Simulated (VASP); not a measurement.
# Band structure of GeI₂

GeI₂ in the trigonal space group P3̄m1, with a = 4.130 Å and c = 6.790 Å. The plot shows bands calculated in VASP with the PBEsol functional and spin–orbit coupling (8 × 8 × 4 k-points). Zero is the top of the valence band.

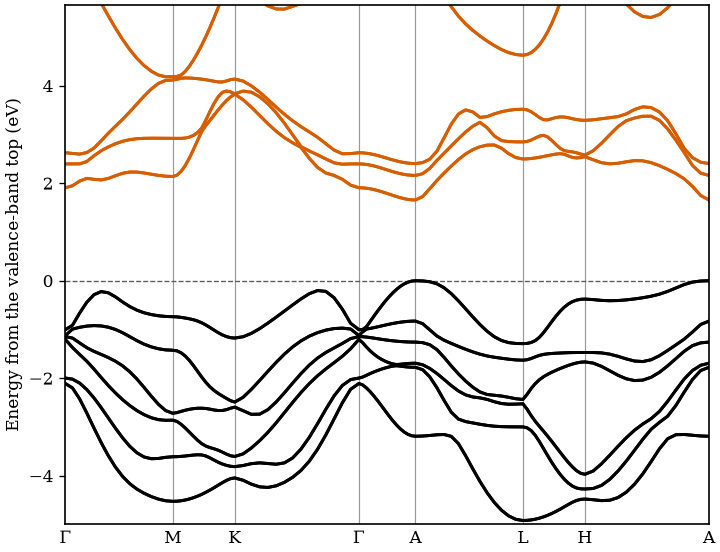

Both band edges lie at A on this path. The smallest gap on the path, 1.66 eV, is a vertical one to within 0.01 eV. The uppermost set of filled bands, six in number, spans 4.9 eV on these lines. Gaps from PBEsol tend to fall short of measured ones, often by a third or more.

| point | highest filled (eV) | lowest empty (eV) | difference (eV) |
| --- | --- | --- | --- |
| Γ | −1.00 | 1.91 | 2.91 |
| M | −0.74 | 2.14 | 2.88 |
| K | −1.18 | 3.83 | 5.00 |
| A | 0.00 | 1.66 | 1.66 |
| L | −1.29 | 2.50 | 3.79 |
| H | −0.38 | 2.54 | 2.92 |

The run (VASP, SCF and bands, PBEsol, spin-orbit, GeI2, 3 atoms, k-mesh 8×8×4, cutoff 410 eV) took 2.6 min on 4 MPI ranks of Intel Xeon 6975P-C (Granite Rapids), shared host.
